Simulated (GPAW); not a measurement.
System: Ca₂AsI, space group R-3m (No. 166).

Input file:
```
from ase.eos import EquationOfState
from ase.io import Trajectory, read
from ase.units import GPa
from gpaw import GPAW, PW

atoms = read('POSCAR')

traj = Trajectory('eos.traj', 'w')
volumes, energies = [], []
for x in [0.94, 0.96, 0.98, 1.0, 1.02, 1.04, 1.06]:
    a = atoms.copy()
    a.set_cell(atoms.cell * x**(1 / 3), scale_atoms=True)
    calc = GPAW(mode=PW(600),
                xc='PBE',
                kpts={'size': (7, 7, 7), 'gamma': True},
                occupations={'name': 'fermi-dirac', 'width': 0.05},
                nbands=28,
                convergence={'density': 1e-05, 'energy': 1e-05},
                maxiter=150,
                txt=f'eos-{x:.2f}.txt')
    a.calc = calc
    energies.append(a.get_potential_energy(force_consistent=True))
    volumes.append(a.get_volume())
    p = -a.get_stress()[:3].mean() / GPa
    calc.write(f'eos-{x:.2f}.gpw')
    traj.write(a)
    print(f'{x:.2f} {volumes[-1]:10.4f} A^3 {energies[-1]:14.6f} eV {p:9.3f} GPa', flush=True)

v0, e0, B = EquationOfState(volumes, energies, eos='birchmurnaghan').fit()
print(f'V0 = {v0:.4f} A^3, E0 = {e0:.6f} eV, B0 = {B / GPa:.2f} GPa')
```

Command:
```bash
OMP_NUM_THREADS=1 python run.py
```

Computed with GPAW 26.7.0: PAW DFT in plane waves, on a grid or in atomic orbitals, no spin polarisation; energies at scaled volumes of the given cell, shape and fractions fixed, counted from the fit's minimum, third-order Birch-Murnaghan fit. Level: PBE.

k mesh 7×7×7; occupations Fermi–Dirac; smearing width 0.05 eV; potentials GPAW PAW data sets (gpaw data 1.2.1); wave cutoff 600 eV; program settings basis pw.

Describe the result: the energy against volume. The volume takes the values 29.23, 29.86, 30.48, 31.10, 31.72, 32.34, 32.97 Å³/atom.

A third-order Birch–Murnaghan fit gives V0 = 31.53 Å³/atom, B0 = 35.4 GPa and B′ = 4.1. The energy is 20.92 meV/atom at volume 29.23 Å³/atom and 6.75 meV/atom at 32.97 Å³/atom; the lowest computed point is at volume 31.72 Å³/atom (0.14 meV/atom), in a single well.

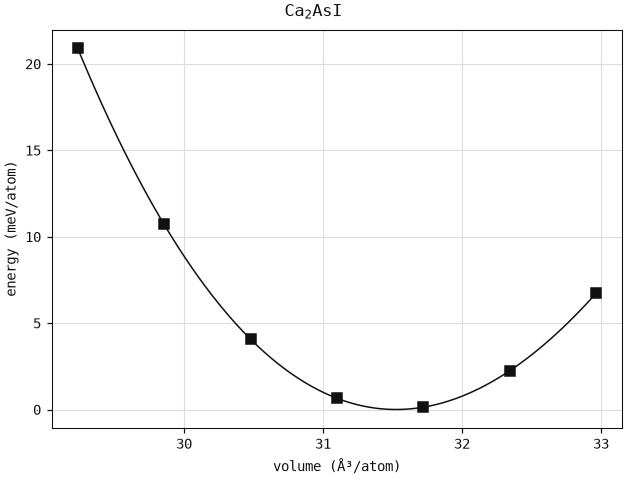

Note: shape and atomic fractions are frozen while scaling, which makes layered, chain and framework solids too stiff.

The PBE equation of state behind this (4 atoms in its input) took 9.1 min (wall time) on one thread of AMD EPYC 9R45 (Zen 5). The host was shared with other jobs.
